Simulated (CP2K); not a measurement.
# BN: what the fields show

Input file:

```
&GLOBAL
  PROJECT bn_scf
  RUN_TYPE ENERGY_FORCE
  PRINT_LEVEL LOW
&END GLOBAL
&FORCE_EVAL
  METHOD QS
  STRESS_TENSOR ANALYTICAL
  &DFT
    BASIS_SET_FILE_NAME BASIS_MOLOPT_UZH
    POTENTIAL_FILE_NAME POTENTIAL_UZH
    &MGRID
      CUTOFF 450
      REL_CUTOFF 60
      NGRIDS 5
    &END MGRID
    &QS
      METHOD GPW
      EPS_DEFAULT 1.0E-10
    &END QS
    &KPOINTS
      SCHEME MONKHORST-PACK 13 13 13
      GAMMA_CENTERED T
      SYMMETRY T
      SYMMETRY_BACKEND SPGLIB
    &END KPOINTS
    &SCF
      SCF_GUESS ATOMIC
      EPS_SCF 1.0E-6
      MAX_SCF 100
      ADDED_MOS 10
      CHOLESKY OFF
      EPS_EIGVAL 1.0E-7
      &DIAGONALIZATION ON
        ALGORITHM STANDARD
      &END DIAGONALIZATION
      &MIXING ON
        METHOD BROYDEN_MIXING
        ALPHA 0.4
        BETA 1.5
        NBUFFER 8
      &END MIXING
      &SMEAR ON
        METHOD GAUSSIAN
        SIGMA [eV] 0.02
      &END SMEAR
    &END SCF
    &XC
      &XC_FUNCTIONAL
        &GGA_X_RPBE
        &END GGA_X_RPBE
        &GGA_C_PBE
        &END GGA_C_PBE
      &END XC_FUNCTIONAL
    &END XC
    &PRINT
      &KPOINTS ON
      &END KPOINTS
      &MULLIKEN ON
      &END MULLIKEN
      &MO ON
        ENERGIES T
        OCCUPATION_NUMBERS T
        &EACH
          QS_SCF 0
        &END EACH
        ADD_LAST NUMERIC
      &END MO
      &LOWDIN ON
      &END LOWDIN
      &HIRSHFELD ON
        SHAPE_FUNCTION DENSITY
      &END HIRSHFELD
      &E_DENSITY_CUBE ON
        STRIDE 1
      &END E_DENSITY_CUBE
      &V_HARTREE_CUBE ON
        STRIDE 1
      &END V_HARTREE_CUBE
      &ELF_CUBE ON
        STRIDE 1
      &END ELF_CUBE
    &END PRINT
  &END DFT
  &SUBSYS
    &CELL
      ABC 2.5639706028 2.5639706028 2.5639706028
      ALPHA_BETA_GAMMA 59.9999999995 60.0000000003 60.0000000002
      PERIODIC XYZ
    &END CELL
    &COORD
      N   1.2819853014 0.7401545589 0.5233683077
      B   0.0000000000 0.0000000000 0.0000000000
    &END COORD
    &KIND N
      BASIS_SET TZVP-MOLOPT-PBE-GTH-q5
      POTENTIAL GTH-PBE-q5
    &END KIND
    &KIND B
      BASIS_SET TZVP-MOLOPT-PBE-GTH-q3
      POTENTIAL GTH-PBE-q3
    &END KIND
    &PRINT
      &ATOMIC_COORDINATES ON
      &END ATOMIC_COORDINATES
      &CELL ON
      &END CELL
    &END PRINT
  &END SUBSYS
  &PRINT
    &FORCES ON
    &END FORCES
    &STRESS_TENSOR ON
    &END STRESS_TENSOR
  &END PRINT
&END FORCE_EVAL
```

Launched as:

```sh
OMP_NUM_THREADS=1 cp2k.psmp -i bn_scf.inp -o bn_scf.out
```

Below, planes, directions and counts refer to the conventional cell (a = 3.63 Å, b = 3.63 Å, c = 3.63 Å, α = 90.00°, β = 90.00°, γ = 90.00°).

Space group F-43m; a structure from a database of computed crystals, not necessarily the ambient phase; computed pressure about 2 GPa in this cell.

Theory: CP2K, Kohn-Sham DFT of a periodic cell, RPBE, GTH-PBE with UZH-TZVP basis.

The density is the valence pseudo-density of a pseudopotential calculation; it isn't the true density close to the nuclei.

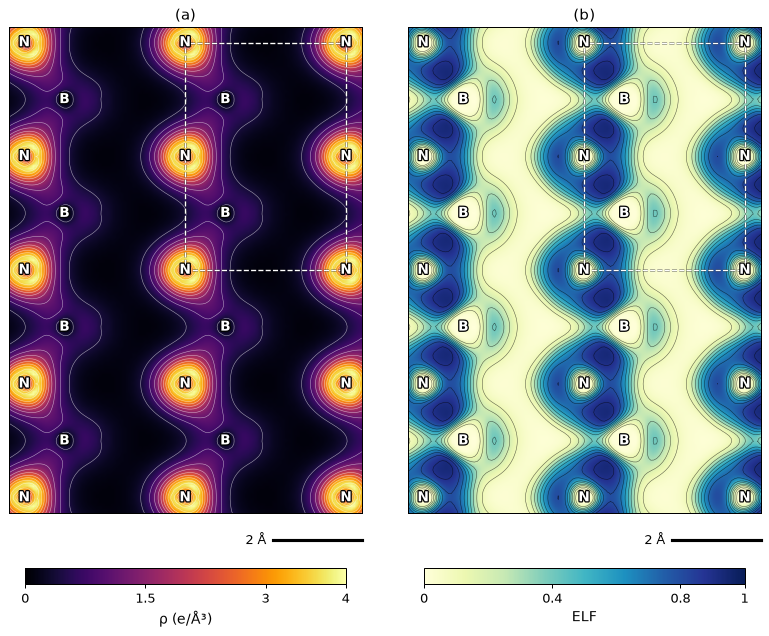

Figure 1. (a) valence charge density (pseudo); (b) ELF on the (110) plane of the conventional cell.

Question: Describe what can be read from this map.

Answer:
- Atoms in the plane: N and B.
- B–N (1.57 Å): ρ is about 1.4 e/Å³ halfway; the ELF peaks at about 0.95 between the atoms (a shared but strongly polarised pair).
- Between the atoms the lowest density in this plane is 0.08 e/Å³.

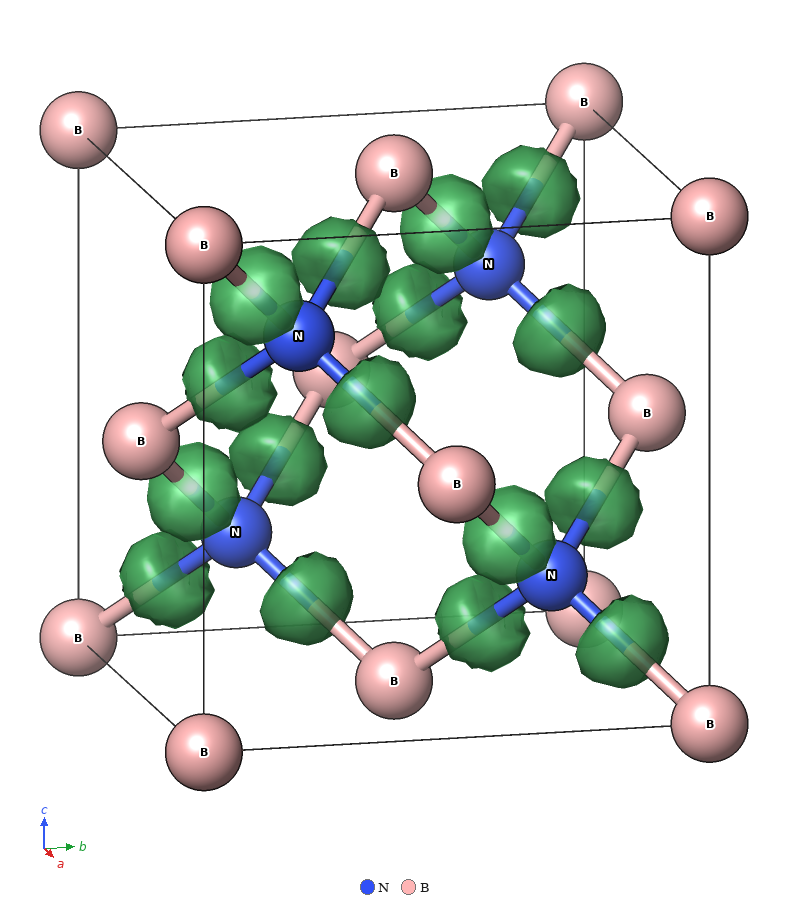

Figure 2. Isosurface of the electron localisation function at 0.85 (green), seen slightly off an axis. Core shells and regions of very low density are left out. Sticks mark near contacts.

Question: What do the ELF domains correspond to?

Answer: The ELF exceeds this value in 16 regions between bonded B–N atoms (shared pairs), counted in one cell of 8 atoms. Regions shared between cells count once.

Question: Does the calculation give a band gap?

Answer: It is gapped, with a Kohn–Sham gap of 4.6 eV on the k-point mesh, an upper bound to the gap of this method.

The RPBE single point behind this (2 atoms in its input) took 2.2 min of wall time on one thread of Intel Xeon Platinum 8259CL (Skylake/Cascade Lake). The host was shared with other jobs.
